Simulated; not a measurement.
# Na vacancy in NaF: how the atoms around it move

A Na vacancy in NaF, a crystal with space group Fm3̄m: charge state +1, in a supercell of 53 atoms whose total spin moment was set to 2 μB. The atoms were relaxed with PBEsol.

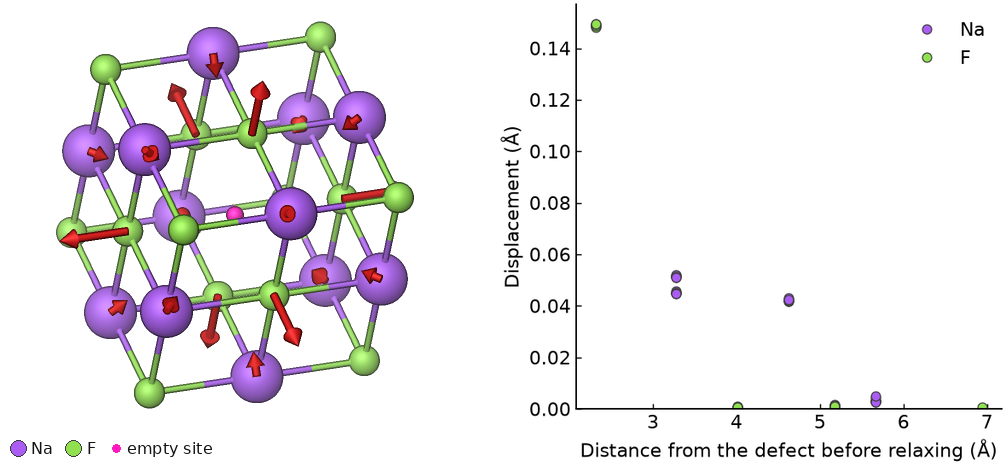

Left: the surroundings of the defect before relaxing, with arrows 10 times as long as the displacements. Right: how far each atom moves.

The nearest neighbours of the empty site are six F. Their distance from it grows from 2.31 to 2.46 Å on average. The largest displacement is 0.15 Å; beyond 4.9 Å, half the shortest distance between a defect and its periodic image, no atom moves by more than 0.01 Å.

Measured cost: 3.1 min on 4 threads of Arm Neoverse V1, shared host (relaxation of atoms, PBEsol, spin-polarised, Na26F27, 53 atoms, charge +1, k-mesh 1×1×1, cutoff 420 eV).
